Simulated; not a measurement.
Al

Input file:

```
crystal:
  lattice:
    - [0.0, 1.9125774647, 2.0661574352]
    - [1.9125774647, 0.0, 2.0661574352]
    - [1.9125774647, 1.9125774647, 0.0]
  atoms:
    - { symbol: Al, position: [0.0, 0.0, 0.0] }
basis:
  ecutwfc: 420
kpoints:
  mp_grid: { grid: [22, 22, 22] }
hamiltonian:
  xc: lda
  pseudopotentials: { kind: paw, paw: { folder: soft_1 } }
  dispersion: d3bj
scf:
  occupations: { method: gaussian, width: 0.15 }
output:
  forces: true
  stress: true
  eigenvalues: true
  write_density: true
  write_potential: true
  elf: true
  volumetric_format: npy
```

Launched as:

```sh
dft run input.yaml --threads 1 --pin off --max-ram 2048MiB --backend cpu --events-out ev --progress --plain --runs-dir out
```

Below, planes, directions and counts refer to the conventional cell (a = 2.70 Å, b = 2.70 Å, c = 4.13 Å, α = 90.00°, β = 90.00°, γ = 90.00°).

Space group I4/mmm; computed without spin polarisation; PAW files of the earlier set (soft_1).

Theory: DFT LDA+D3(BJ), scalar-relativistic, plane waves, PAW.

> What will maps of the valence pseudo-density and electron localisation function show?

Al–Al (2.70 Å): ρ at the midpoint is about 0.24 e/Å³; the ELF peaks at about 0.70 between the atoms.

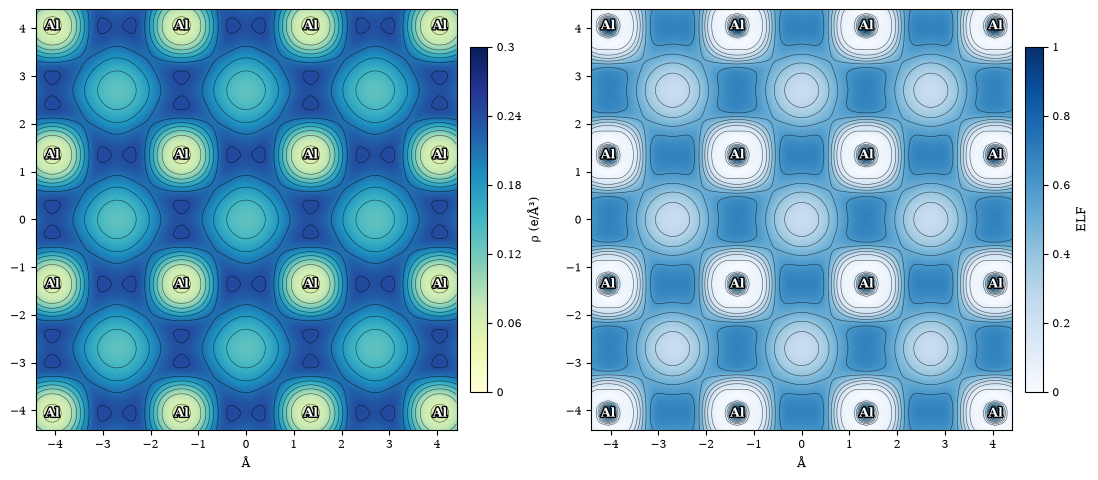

Computed valence pseudo-density and electron localisation function on the (001) plane of the conventional cell, in this order. 

Time and hardware: the LDA+D3(BJ) single point behind this took 12 s of wall time on one thread of Arm Neoverse N1, with a peak memory of 0.35 GiB. The host was shared, and the program was a development build.
